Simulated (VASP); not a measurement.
# Density of states of BaTiO₃

BaTiO₃ (space group P4mm, No. 99), with a = 3.967 Å and c = 4.107 Å. Computed with AM05 in VASP (8 × 8 × 8 k-points). The cell was relaxed with AM05. Zero is the top of the valence band.

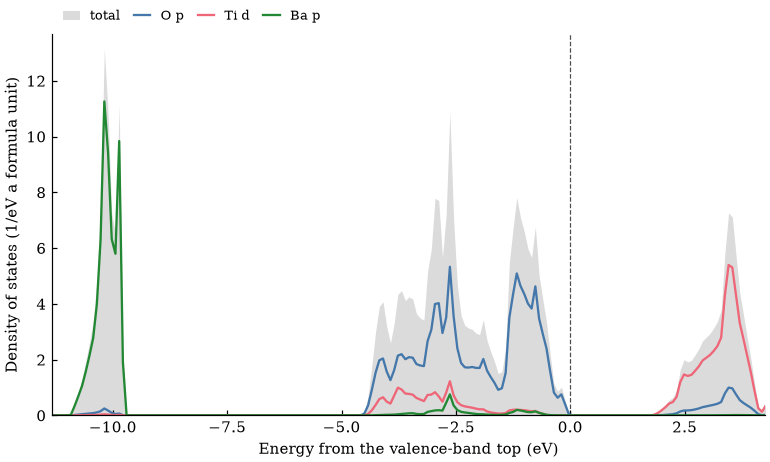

A gap of 1.76 eV parts the filled from the empty states on this mesh. The filled states reach without a break from zero down to about −4.5 eV and hold 18 electrons a formula unit; taken together they are mostly O p (about 55 %). Below them, between −10.8 and −9.8 eV, lie states for 6 electrons: mostly Ba p (about 85 %). The run's other 16 electrons a formula unit lie deeper. In the first eV above the gap the states are mostly Ti d (about 75 %). AM05 as a rule gives too small a gap, so the measured one is probably larger. Shares are parts of the total, and like the curves by orbital they count only what lies inside spheres round the atoms. BaTiO₃ is reported in other crystal structures too.

Measured cost: 70 s on 4 MPI ranks of Intel Xeon Platinum 8259CL at 2.50GHz (Skylake/Cascade Lake), shared host (VASP, SCF and DOS, AM05, BaTiO3, 5 atoms, k-mesh 8×8×8, cutoff 520 eV).
